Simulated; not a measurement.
**SiO2 (P3_121): Mg_Si, q = +1**

One charge state (+1) of a substitutional impurity in SiO2 (P3_121), run in a cell of 72 host atoms with 1 Si taken out and 1 Mg put in.

Method: plane-wave PAW DFT, r2SCAN; relaxation and single points of a defect supercell at fixed charge in a uniform background.

### Step 1. Starting point

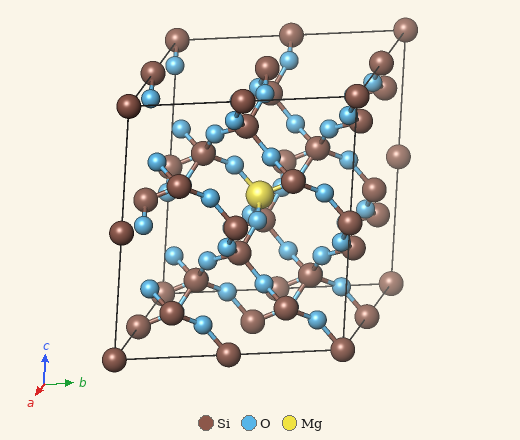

The cell as given, from a free direction (silicon brown, oxygen blue, magnesium yellow). Bonds to atoms that aren't drawn are left out. Some periodic images of atoms are drawn too.

The cell holds 72 atoms: 23 Si, 48 O and 1 Mg. Cell: a = 9.842 Å, b = 9.842 Å, c = 10.833 Å, α = 90.0°, β = 90.0°, γ = 120.0°. It derives from SiO2 (space group P3_121). Nearest the centre at fractional (0.266, 0.266, 0.500): Mg10 at 0.00 Å, O9 at 1.61 Å, O14 at 1.61 Å, O16 at 1.62 Å, O4 at 1.62 Å, Si30 at 3.06 Å, Si38 at 3.06 Å, Si12 at 3.06 Å. The cell carries charge +1.

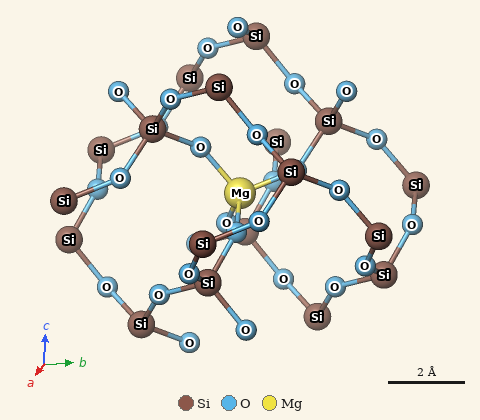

The atoms within 5 Å of the centre.

Coordinates:

```xyz
72
Lattice="9.8422 0.0000 0.0000 -4.9211 8.5236 0.0000 0.0000 0.0000 10.8331" Properties=species:S:1:pos:R:3 pbc="T T T"
Si    1.3066    2.2631    0.0000
Si   -1.1539    1.9987    3.6110
Si    2.3079    0.0000    1.8055
O     0.3072    1.7610    4.2497
O     0.7818    3.6474    0.6387
O    -1.0891    3.1152    2.4442
O     1.3715    1.1466    1.1668
O     3.2424    0.6144    2.9723
O     2.7678    2.5008    4.7778
Mg    1.3066    2.2631    5.4165
Si   -1.1539    1.9987    9.0276
Si    2.3079    0.0000    7.2220
O     0.3072    1.7610    9.6663
O     0.7818    3.6474    6.0552
O    -1.0891    3.1152    7.8608
O     1.3715    1.1466    6.5833
O     3.2424    0.6144    8.3889
O     2.7678    2.5008   10.1944
Si   -1.1539    6.5249    0.0000
Si   -3.6145    6.2605    3.6110
Si   -0.1527    4.2618    1.8055
O    -2.1533    6.0228    4.2497
O    -1.6787    7.9092    0.6387
O    -3.5496    7.3770    2.4442
O    -1.0891    5.4084    1.1668
O     0.7818    4.8762    2.9723
O     0.3072    6.7626    4.7778
Si   -1.1539    6.5249    5.4165
Si   -3.6145    6.2605    9.0276
Si   -0.1527    4.2618    7.2220
O    -2.1533    6.0228    9.6663
O    -1.6787    7.9092    6.0552
O    -3.5496    7.3770    7.8608
O    -1.0891    5.4084    6.5833
O     0.7818    4.8762    8.3889
O     0.3072    6.7626   10.1944
Si    6.2277    2.2631    0.0000
Si    3.7672    1.9987    3.6110
Si    7.2290    0.0000    1.8055
O     5.2283    1.7610    4.2497
O     5.7029    3.6474    0.6387
O     3.8320    3.1152    2.4442
O     6.2926    1.1466    1.1668
O     8.1635    0.6144    2.9723
O     7.6889    2.5008    4.7778
Si    6.2277    2.2631    5.4165
Si    3.7672    1.9987    9.0276
Si    7.2290    0.0000    7.2220
O     5.2283    1.7610    9.6663
O     5.7029    3.6474    6.0552
O     3.8320    3.1152    7.8608
O     6.2926    1.1466    6.5833
O     8.1635    0.6144    8.3889
O     7.6889    2.5008   10.1944
Si    3.7672    6.5249    0.0000
Si    1.3066    6.2605    3.6110
Si    4.7684    4.2618    1.8055
O     2.7678    6.0228    4.2497
O     3.2424    7.9092    0.6387
O     1.3715    7.3770    2.4442
O     3.8320    5.4084    1.1668
O     5.7029    4.8762    2.9723
O     5.2283    6.7626    4.7778
Si    3.7672    6.5249    5.4165
Si    1.3066    6.2605    9.0276
Si    4.7684    4.2618    7.2220
O     2.7678    6.0228    9.6663
O     3.2424    7.9092    6.0552
O     1.3715    7.3770    7.8608
O     3.8320    5.4084    6.5833
O     5.7029    4.8762    8.3889
O     5.2283    6.7626   10.1944
```

The host's dielectric constants go in as inputs: (2.49, 2.49, 2.52) for the electrons alone, (4.64, 4.64, 4.86) with the ions, computed on the host (DFPT, PBEsol, on the r2SCAN cell), and a cell off the functional's own equilibrium shifts the ionic part.

The cell's shortest repeat is 9.8 Å.

Spin is on, and the cell's moment is fixed at 3 μB.

### Step 2. Relaxing the atoms, r2SCAN

Random displacements of about 0.05 Å break the site symmetry at the start, so that the relaxation can reach a distorted minimum if there is one. Forces are taken at one point at (¼, ¼, ¼). The cell holds 1 electron fewer than the neutral one, with a uniform background that keeps it neutral on the whole. The moment is locked at 3 μB to get this spin state; other moments, where tried, are runs of their own.

Input file qp1_M3.relax/input.yaml:

```yaml
crystal:
  lattice:
    - [4.92110207, 0.0, 0.0]
    - [-2.46055103, 4.2617994, 0.0]
    - [0.0, 0.0, 5.41653476]
  atoms:
    - { symbol: Si, position: [0.53102872, 0.53102872, 0.0] }
    - { symbol: Si, position: [0.0, 0.46897128, 0.66666667] }
    - { symbol: Si, position: [0.46897128, 0.0, 0.33333333] }
    - { symbol: O, position: [0.26903805, 0.413213, 0.78458424] }
    - { symbol: O, position: [0.586787, 0.85582505, 0.11791757] }
    - { symbol: O, position: [0.14417495, 0.73096195, 0.4512509] }
    - { symbol: O, position: [0.413213, 0.26903805, 0.21541576] }
    - { symbol: O, position: [0.73096195, 0.14417495, 0.5487491] }
    - { symbol: O, position: [0.85582505, 0.586787, 0.88208243] }
  supercell: [2, 2, 2]
  defects: [{ substitution: { at: 9, symbol: Mg } }]
total_charge: 1
basis:
  ecutwfc: 500
  xc_grid: 2
hamiltonian:
  xc: r2scan
  pseudopotentials: { kind: paw, paw: { folder: soft_1 } }
kpoints:
  mp_grid: { grid: [1, 1, 1], shift: [0.25, 0.25, 0.25] }
magnetization:
  spin_polarized: true
  initial_magnetization: 3
  spin_locking: { lock_magnetization: hard }
scf:
  occupations: { method: fixed }
  max_iter: 80
output:
  forces: true
  charged_corrections: { epsilon: [2.49, 2.49, 2.52], static_epsilon: [4.64, 4.64, 4.86] }
relax:
  f_tol: 0.02
  max_steps: 80
  random_displacement: { amplitude: 0.05, seed: 7387 }
checkpoint:
  write: "../qp1_M3.relax.run"
  compress: false
  write_wavefunctions: true
  write_every: 100000
```

The run is started by

```sh
> dft run input.yaml --threads 8 --pin off --max-ram 15073MiB --backend cpu --events-out ev --progress --plain --runs-dir out
```

Numbers of over 12 decimals in the logs are rounded to 6 here.

What it wrote:

```text
[... repeated set-up lines and file paths are left out, and long positions are rounded to six places ...]
Warning: This run holds its total moment fixed (magnetization.spin_locking.lock_magnetization: hard) and mixes its density by anderson or broyden (scf.mixing.algorithm, typed or taken by auto). [...]
Engine: dft, x86_64-unknown-linux-gnu
Pseudopotentials: kind: paw
Pseudopotential: Si, paw, valence charge 4, recommended cutoff 500 eV (meta_gga), soft_1/Si.paw
Pseudopotential: O, paw, valence charge 6, recommended cutoff 500 eV (meta_gga), soft_1/O.paw
Pseudopotential: Mg, paw, valence charge 10, recommended cutoff 500 eV (meta_gga), soft_1/Mg.paw
Functional definition: r2SCAN
  parameter k0 = 0.174
  parameter k1 = 0.065
  parameter a1 = 4.9479
  exchange = r2scan_x(k0 = k0, k1 = k1, a1 = a1)
  correlation = r2scan_c
Crystal: 72 atoms, lattice volume = 908.797 Å³
Basis set: ecut = 500 eV, 23025 PW (Γ), exchange–correlation on 144×144×160 points (8 copies of the dense FFT grid, shifted against one another)
Bands: 268, of which v1, the nominal top of the filled ones, is band 195 counted from 1 (194 counted from 0)
Symmetry: 1 space group operations
k-points: 1
Non-local potential: Si, projectors of the file, l = 0: 2, l = 1: 2, l = 2: 1
Non-local potential: O, projectors of the file, l = 0: 2, l = 1: 2, l = 2: 1
Non-local potential: Mg, projectors of the file, l = 0: 3, l = 1: 2, l = 2: 1
PAW form: soft (Blöchl's): semilocal exchange-correlation on the pseudo side does not see the compensation charge
PAW frozen core: Si, regenerated for the run's functional (the file was generated under x = pbe(κ = 0.804, μ = 0.219515), c = pbe(β = 0.066725))
PAW frozen core: O, regenerated for the run's functional (the file was generated under x = pbe(κ = 0.804, μ = 0.219515), c = pbe(β = 0.066725))
PAW frozen core: Mg, regenerated for the run's functional (the file was generated under x = pbe(κ = 0.804, μ = 0.219515), c = pbe(β = 0.066725))
PAW one-centre angular grid: Si, 302 points (default); XC on 160 Gauss nodes
PAW one-centre angular grid: O, 302 points (default); XC on 160 Gauss nodes
PAW one-centre angular grid: Mg, 302 points (default); XC on 224 Gauss nodes
Initial density: superposition of atomic densities (chi_scale 0.1, normalization cell, long waves kept (reshape's long-wave potential 0.31 eV rms))
Starting moments: Σ|m| = 3 μB on 72 of 72 sites
Initial wavefunctions: pseudopotential atomic-orbital guess
Functional: x = r2scan, c = r2scan; τ floored in thin density (d = 2e-4 eV/Å³)
SCF iter   1: F=—  HF=-44034.990789 eV  |F-HF|=—  |Δ(HF+E_count)|=         —  Δρ=6.82e-2 (↑6.82e-2 ↓6.77e-2)  dr2=1.73e2  dr2_τ=4.13e0  dr2_m=6.64e-1  M=3.000 μB ∫|m|=3.055 μB  β_m=1.20  ethr=3.10e-3  ⟨swp⟩=5.0  Hψ=1736  notcnv=0  defer=140
preconditioner: auto → Resta (q_TF=auto, 2.368 Å⁻¹)  ε∞=2.6  [insulator: Δε(μ)=0.035 eV  Ē_g=19.035 eV  n_scr=212 (ndim 8)  ℏωp=24.0 eV  f_vac=0.005  ε∞_Penn≈2.6]
spin=Collinear: Resta preconditioning applied to the charge; magnetization (m = ρ↑ − ρ↓) channel mixes plain (no charge-response kernel on spin).
SCF iter   2: F=—  HF=-44000.508932 eV  |F-HF|=—  |Δ(HF+E_count)|=    3.45e1  Δρ=4.37e-2 (↑3.34e-2 ↓4.37e-2)  dr2=4.44e1  dr2_τ=7.51e-1  dr2_m=2.33e0  M=3.000 μB ∫|m|=3.664 μB  β_m=1.20  ethr=3.10e-3  ⟨swp⟩=3.0  Hψ=955  notcnv=0  defer=140  κ⁻¹=1.0e0(r=1)
SCF iter   3: F=—  HF=-43996.690402 eV  |F-HF|=—  |Δ(HF+E_count)|=    3.82e0  Δρ=2.68e-2 (↑2.10e-2 ↓2.68e-2)  dr2=1.31e1  dr2_τ=2.91e-1  dr2_m=1.17e0  M=3.000 μB ∫|m|=3.442 μB  β_m=1.20  ethr=3.10e-3  ⟨swp⟩=2.5  Hψ=950  notcnv=0  defer=140  κ⁻¹=3.2e-1(r=2)
SCF iter   4: F=—  HF=-43997.446592 eV  |F-HF|=—  |Δ(HF+E_count)|=   7.56e-1  Δρ=1.63e-2 (↑1.45e-2 ↓1.63e-2)  dr2=5.74e0  dr2_τ=1.09e-1  dr2_m=2.04e-1  M=3.000 μB ∫|m|=3.370 μB  β_m=1.20  ethr=3.10e-3  ⟨swp⟩=2.5  Hψ=722  notcnv=0  defer=141  κ⁻¹=6.3e-2(r=3)
SCF iter   5: F=—  HF=-43997.891490 eV  |F-HF|=—  |Δ(HF+E_count)|=   4.45e-1  Δρ=1.48e-2 (↑9.85e-3 ↓1.48e-2)  dr2=3.31e0  dr2_τ=7.78e-2  dr2_m=2.84e-1  M=3.000 μB ∫|m|=3.402 μB  β_m=1.20  ethr=1.48e-3  ⟨swp⟩=2.0  Hψ=846  notcnv=0  defer=141  κ⁻¹=2.9e-2(r=4)
SCF iter   6: F=—  HF=-43998.010826 eV  |F-HF|=—  |Δ(HF+E_count)|=   1.19e-1  Δρ=7.95e-3 (↑6.80e-3 ↓7.95e-3)  dr2=9.30e-1  dr2_τ=2.19e-2  dr2_m=4.23e-2  M=3.000 μB ∫|m|=3.344 μB  β_m=1.20  ethr=8.51e-4  ⟨swp⟩=2.0  Hψ=500  notcnv=0  defer=142  κ⁻¹=6.6e-3(r=5)
SCF iter   7: F=—  HF=-43998.152850 eV  |F-HF|=—  |Δ(HF+E_count)|=   1.42e-1  Δρ=5.43e-3 (↑3.68e-3 ↓5.43e-3)  dr2=4.54e-1  dr2_τ=1.05e-2  dr2_m=4.07e-2  M=3.000 μB ∫|m|=3.363 μB  β_m=1.20  ethr=2.39e-4  ⟨swp⟩=2.0  Hψ=857  notcnv=0  defer=142  κ⁻¹=5.4e-3(r=6)
SCF iter   8: F=—  HF=-43998.204785 eV  |F-HF|=—  |Δ(HF+E_count)|=   5.19e-2  Δρ=3.60e-3 (↑1.92e-3 ↓3.60e-3)  dr2=1.81e-1  dr2_τ=4.31e-3  dr2_m=2.27e-2  M=3.000 μB ∫|m|=3.346 μB  β_m=1.20  ethr=1.17e-4  ⟨swp⟩=2.5  Hψ=653  notcnv=0  defer=143  κ⁻¹=2.8e-3(r=7)
SCF iter   9: F=—  HF=-43998.227159 eV  |F-HF|=—  |Δ(HF+E_count)|=   2.24e-2  Δρ=2.12e-3 (↑1.36e-3 ↓2.12e-3)  dr2=7.98e-2  dr2_τ=9.56e-4  dr2_m=4.68e-3  M=3.000 μB ∫|m|=3.343 μB  β_m=1.20  ethr=4.64e-5  ⟨swp⟩=2.5  Hψ=703  notcnv=0  defer=143  κ⁻¹=1.3e-4(r=8)
SCF iter  10: F=—  HF=-43998.236046 eV  |F-HF|=—  |Δ(HF+E_count)|=   8.89e-3  Δρ=1.81e-3 (↑8.98e-4 ↓1.81e-3)  dr2=5.31e-2  dr2_τ=9.48e-4  dr2_m=4.71e-3  M=3.000 μB ∫|m|=3.341 μB  β_m=1.20  ethr=2.05e-5  ⟨swp⟩=2.5  Hψ=707  notcnv=0  defer=143  κ⁻¹=2.7e-4(r=8)
SCF iter  11: F=—  HF=-43998.238127 eV  |F-HF|=—  |Δ(HF+E_count)|=   2.08e-3  Δρ=1.27e-3 (↑6.98e-4 ↓1.27e-3)  dr2=2.40e-2  dr2_τ=3.95e-4  dr2_m=2.16e-3  M=3.000 μB ∫|m|=3.341 μB  β_m=1.20  ethr=1.37e-5  ⟨swp⟩=2.0  Hψ=556  notcnv=0  defer=143  κ⁻¹=5.7e-4(r=8)
SCF iter  12: F=—  HF=-43998.239921 eV  |F-HF|=—  |Δ(HF+E_count)|=   1.79e-3  Δρ=8.59e-4 (↑4.84e-4 ↓8.59e-4)  dr2=1.06e-2  dr2_τ=2.25e-4  dr2_m=1.11e-3  M=3.000 μB ∫|m|=3.339 μB  β_m=1.20  ethr=6.17e-6  ⟨swp⟩=2.5  Hψ=708  notcnv=0  defer=143  κ⁻¹=5.6e-4(r=8)
SCF iter  13: F=—  HF=-43998.241551 eV  |F-HF|=—  |Δ(HF+E_count)|=   1.63e-3  Δρ=3.79e-4 (↑2.57e-4 ↓3.79e-4)  dr2=2.43e-3  dr2_τ=3.89e-5  dr2_m=1.60e-4  M=3.000 μB ∫|m|=3.339 μB  β_m=1.20  ethr=2.72e-6  ⟨swp⟩=2.0  Hψ=704  notcnv=0  defer=143  κ⁻¹=2.8e-4(r=8)
SCF iter  14: F=—  HF=-43998.242894 eV  |F-HF|=—  |Δ(HF+E_count)|=   1.34e-3  Δρ=2.99e-4 (↑1.10e-4 ↓2.99e-4)  dr2=1.31e-3  dr2_τ=2.58e-5  dr2_m=1.57e-4  M=3.000 μB ∫|m|=3.339 μB  β_m=1.20  ethr=6.25e-7  ⟨swp⟩=2.0  Hψ=685  notcnv=0  defer=141  κ⁻¹=4.3e-4(r=8)
[...]
iter 1 solved again at ethr=8.13e-11 eV; its pass at ethr=3.10e-3 eV (dr2=3.16e-7 eV) is discarded
SCF iter   1: F=—  HF=-44004.877658 eV  |F-HF|=—  |Δ(HF+E_count)|=         —  Δρ=4.93e-6 (↑3.64e-6 ↓4.93e-6)  dr2=3.17e-7  dr2_τ=4.90e-9  dr2_m=1.09e-8  M=3.000 μB ∫|m|=3.369 μB  β_m=1.20  ethr=8.13e-11  ⟨swp⟩=1.0  Hψ=1220  notcnv=0  defer=139
SCF iter   2: F=—  HF=-44004.877658 eV  |F-HF|=—  |Δ(HF+E_count)|=   9.49e-8  Δρ=3.89e-6 (↑2.97e-6 ↓3.89e-6)  dr2=2.00e-7  dr2_τ=2.33e-9  dr2_m=3.52e-9  M=3.000 μB ∫|m|=3.369 μB  β_m=1.20  ethr=8.13e-11  ⟨swp⟩=2.0  Hψ=453  notcnv=0  defer=139  κ⁻¹=1.0e0(r=1)
SCF iter   3: F=—  HF=-44004.877659 eV  |F-HF|=—  |Δ(HF+E_count)|=   1.25e-7  Δρ=4.19e-6 (↑2.01e-6 ↓4.19e-6)  dr2=2.64e-7  dr2_τ=2.98e-9  dr2_m=1.97e-8  M=3.000 μB ∫|m|=3.369 μB  β_m=1.20  ethr=5.15e-11  ⟨swp⟩=2.0  Hψ=695  notcnv=0  defer=139  κ⁻¹=3.7e-2(r=2)
SCF iter   4: F=—  HF=-44004.877659 eV  |F-HF|=—  |Δ(HF+E_count)|=  8.88e-10  Δρ=4.09e-6 (↑2.01e-6 ↓4.09e-6)  dr2=2.53e-7  dr2_τ=2.78e-9  dr2_m=1.80e-8  M=3.000 μB ∫|m|=3.369 μB  β_m=1.20  ethr=5.15e-11  ⟨swp⟩=1.0  Hψ=397  notcnv=0  defer=139  κ⁻¹=1.1e-4(r=3)
SCF iter   5: F=—  HF=-44004.877659 eV  |F-HF|=—  |Δ(HF+E_count)|=   7.11e-8  Δρ=3.85e-6 (↑1.27e-6 ↓3.85e-6)  dr2=2.29e-7  dr2_τ=3.43e-9  dr2_m=2.22e-8  M=3.000 μB ∫|m|=3.369 μB  β_m=1.20  ethr=5.15e-11  ⟨swp⟩=2.0  Hψ=717  notcnv=0  defer=139  κ⁻¹=8.0e-6(r=4)
SCF iter   6: F=-44004.877659 eV  HF=-44004.877659 eV  |F-HF|=3.65e-8  |Δ(HF+E_count)|=   4.39e-9  Δρ=2.16e-6 (↑8.85e-7 ↓2.16e-6)  dr2=6.57e-8  dr2_τ=9.60e-10  dr2_m=6.69e-9  M=3.000 μB ∫|m|=3.369 μB  ethr=2.57e-11  ⟨swp⟩=2.0  Hψ=1295  notcnv=0
SCF 11 converged in 6 iterations: F = -44004.877659 eV  dr2 = 6.57e-8
relax step  11: F+E_penalty+E_count = -44004.87765854 eV  Δ(F+E_penalty+E_count) = -9.120e-8 eV  max|allowed force component| = 1.518e-2 eV/Å  Δτ_max = 0.0000 Å  (6 SCF iters, accepted)
NSCF: frozen V_eff on 1 k-points
the band table was solved once a step of the walk had ended and its energy, with any forces and stress, was formed, with the checks that follow a solve (2905 applications of the Hamiltonian). They found nothing against the state; [...]
iter 1 solved again at ethr=1.67e-11 eV; its pass at ethr=3.10e-3 eV (dr2=6.50e-8 eV) is discarded
SCF iter   1: F=—  HF=-44004.877659 eV  |F-HF|=—  |Δ(HF+E_count)|=         —  Δρ=2.16e-6 (↑8.81e-7 ↓2.16e-6)  dr2=6.55e-8  dr2_τ=9.57e-10  dr2_m=6.70e-9  M=3.000 μB ∫|m|=3.369 μB  β_m=1.20  ethr=1.67e-11  ⟨swp⟩=1.0  Hψ=1494  notcnv=0
SCF iter   2: F=-44004.877659 eV  HF=-44004.877659 eV  |F-HF|=1.08e-9  |Δ(HF+E_count)|=   3.83e-9  Δρ=8.79e-7 (↑8.79e-7 ↓8.55e-7)  dr2=1.47e-8  dr2_τ=2.63e-10  dr2_m=6.06e-10  M=3.000 μB ∫|m|=3.369 μB  ethr=1.67e-11  ⟨swp⟩=3.5  Hψ=1268  notcnv=0
SCF 12 converged in 2 iterations: F = -44004.877659 eV  dr2 = 1.47e-8
NSCF: frozen V_eff on 1 k-points
the band table was solved once a step of the walk had ended and its energy, with any forces and stress, was formed, with the checks that follow a solve (1855 applications of the Hamiltonian). They found nothing against the state; [...]
SCF converged after 2 iterations
Stability not checked: this state was not tested for a lower state beside it, because the mixer in use, unlike msr1, does not test its closes by its own steps (another_mixer; see scf.mixing.algorithm and scf.lower_state_search)
Magnetization: 3.0000 μB (196.0000 up, 193.0000 down)
Absolute magnetization: 3.3694 μB (∫|ρ↑−ρ↓|, with the PAW one-centre terms)
Spin contamination: 0.0172 ħ² per cell (⟨S²⟩ above its minimum at these occupations)
Per-site moments (μB) at R_I (Å): [(-0.000108761, 0.666637), (-0.00260325, 0.662184), (-7.689600638043838e-5, 0.663844), [... 69 left out ...]
Free energy (F): -44004.877659 eV
Harris-Foulkes:  -44004.877659 eV  (|F-HF|=1.08e-9)
Internal energy: -44004.877659 eV  (E = F + TS)
E sigma→0 (E₀):  -44004.877659 eV
Fermi energy:    2.237784 (↑ 1.970795, ↓ 2.237784) eV
--- Per-component energies (eV) ---
  E_band       = -2298.182094
  E_kinetic    = 9395.894299
  E_local      = -25046.817015  (includes V_loc(G=0)·N_el)
  E_nonlocal   = 3165.067629
  E_hartree    = 9151.911517
  E_xc         = -4679.941696
  E_vxc        = -6188.109166  (∫ρ·V_xc dr)
  E_paw        = -20183.192121  (= ΣΔE_a)
  E_vpaw       = -2316.443161  (= ΣTr[D̂ρ^β])
  E_aug_tail   = 0.013484  (compensation charges beyond the density's cutoff)
  E_vtau       = 388.388808  (kinetic-family band-sum trace: ∫τ·v_τ [+ j·A + Jᵃ·Aᵃ] dr)
  E_ewald      = -15804.496413
  E_core_change = -3.317343  (= ΣΔE_core)
  E_smearing   = -0.000000  (= −TS)
  E_closure    = 0.000000  (closes the sum)
  E_deformation_potential = 11.840971  (in the stress; not in F)
  Σ components = -44004.877659   (vs F -44004.877659, Δ=0.00e0)
--- Forces (eV/Å), atoms counted from 1 ---
  atom   1  Si     0.00064954    -0.00119059    -0.00106802
  atom   2  Si     0.00288790    -0.00454438    -0.00533025
  [... 1 atom left out ...]
  atom   4  O     -0.00756337    -0.00078297    -0.00333916
  [... 4 atoms left out ...]
  atom   9  O     -0.00031934     0.00185314     0.00117579
  atom  10  Mg     0.01257020    -0.00247186     0.00671045
  [... 1 atom left out ...]
  atom  12  Si    -0.00607051     0.00847124    -0.00953221
  [... 1 atom left out ...]
  atom  14  O      0.00396995     0.00108699    -0.00873226
  [... 1 atom left out ...]
  atom  16  O     -0.00106848     0.00841464     0.00172532
  [... 13 atoms left out ...]
  atom  30  Si    -0.01464231    -0.00005881     0.01051931
  [... 1 atom left out ...]
  atom  32  O      0.00539735    -0.00446408     0.00325525
  [... 5 atoms left out ...]
  atom  38  Si    -0.00777179     0.00399987     0.00926131
  [... 34 atoms left out ...]
  max |Σ_I F_I| component: 1.06e-3 eV/Å
--- Charged-cell corrections in eV (Makov–Payne, q = +1.000 e, ε = [4.640, 4.640, 4.860]) ---
  F (periodic)     = -44004.877659  (uncorrected; the corrections below are reported, never added to it)
  E_corr1          = +0.447975  (monopole, q²α_M/2ε̄L, of the cell on which ε is isotropic)
  F Makov-Payne    = -44004.429684  (F + E_corr1; no measured alignment; for a localised charge, not one spread in a band: unchecked)
  no potential alignment in this run, which stands beside a crystal: run the host's input off dft write-host-input, and read the two finished runs by dft place-levels (neither reads a slab, a wire or a sheet, whose cell leaves a vacuum)
--- Band table (eV) ---
  k-point 0 ↑: bands = ["-72.3222", "-37.4631", "-37.4326", "-37.4285", [... 260 left out ...] "14.8756", "14.9484", "14.9710", "15.0314"]
  k-point 0 ↓: bands = ["-72.3282", "-37.4705", "-37.4415", "-37.4364", [... 260 left out ...] "14.9194", "14.9692", "15.0043", "15.0558"]
--- Relaxed structure (11 steps of the walk, 11 accepted, 0 SCFs on fresh bases) ---
  F+E_penalty+E_count = -44004.87765854 eV   max|allowed force component| = 1.518e-2 eV/Å
  atoms:
    - { symbol: Si, position: [0.273262, 0.273978, 4.645017251070996e-6] }
    - { symbol: Si, position: [-0.004580, 0.225611, 0.326972] }
    [... 1 atom left out ...]
    - { symbol: O, position: [0.135490, 0.197582, 0.373762] }
    [... 4 atoms left out ...]
    - { symbol: O, position: [0.482410, 0.318841, 0.430624] }
    - { symbol: Mg, position: [0.288401, 0.289631, 0.499690] }
    [... 1 atom left out ...]
    - { symbol: Si, position: [0.225240, -0.003198, 0.673017] }
    [... 1 atom left out ...]
    - { symbol: O, position: [0.318149, 0.483522, 0.569476] }
    [... 1 atom left out ...]
    - { symbol: O, position: [0.197279, 0.136699, 0.625788] }
    [... 13 atoms left out ...]
    - { symbol: Si, position: [0.224195, 0.520375, 0.678434] }
    [... 1 atom left out ...]
    - { symbol: O, position: [0.290449, 0.939792, 0.557749] }
    [... 5 atoms left out ...]
    - { symbol: Si, position: [0.519441, 0.224825, 0.321827] }
    [... 34 atoms left out ...]
```

The job ended after 3.5 min (8 threads of Intel Xeon Platinum 8223CL at 3.00GHz (Skylake/Cascade Lake), shared host; peak memory 3.8 GiB).

(Part 1 of 2 ends here.)

[Logs are printed without paths, hosts, clocks, repeated set-up lines and the standing remarks that a program may print on its own settings, such as how far it seeks lower states.]

[Hosts, paths, dates, database ids (printed as entryN), source tags and the programs' standing remarks are cut or masked in the printed files.]

[A defect's name tells the site on which it was built; relaxed atoms can leave that site.]

[For some hosts the program warned that the k-mesh of the response run may be too coarse for force constants and the static dielectric constant; such warnings are not shown here.]
